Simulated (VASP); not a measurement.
# RbCl and RbBr side by side

RbCl and RbBr in one structure type (Fm3̄m), both calculated in VASP with the LDA functional. They differ in one element alone, Cl and Br, which stand in one column of the periodic table. Each panel has its zero at its own valence-band top.

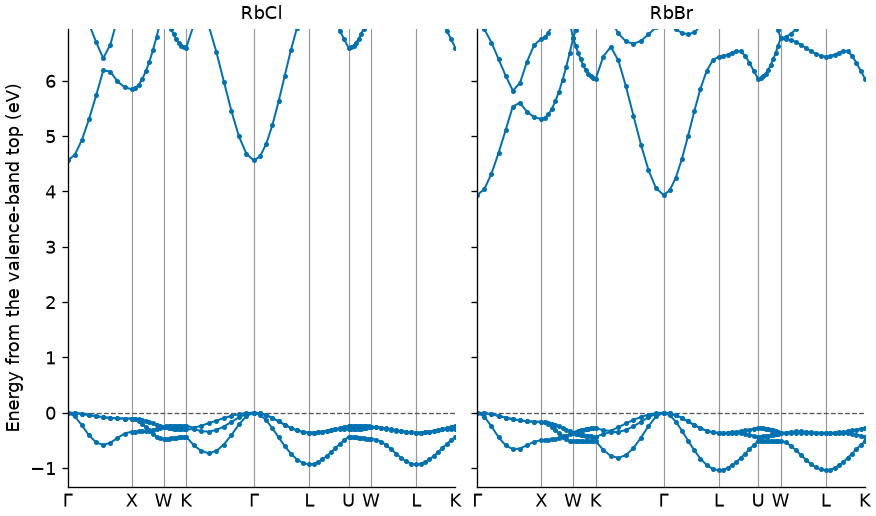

```
compound  a (Å)  gap on the path (eV)    kind  valence top  conduction bottom
    RbCl   6.58                  4.56  direct            Γ                  Γ
    RbBr   6.88                  3.94  direct            Γ                  Γ
```

From RbCl to RbBr the gap falls, from 4.56 to 3.94 eV. Both gaps are direct on this path. Spin–orbit coupling is left out, which matters most for the heaviest of them.

Measured cost of the runs behind these results (VASP, SCF and bands, LDA, 2 atoms, k-mesh 6×6×6, cutoff 350 eV), all on 4 MPI ranks of Intel Xeon 6975P-C (Granite Rapids), shared host:

| formula | wall time |
| --- | --- |
| RbCl | 5.8 s |
| RbBr | 9.6 s |
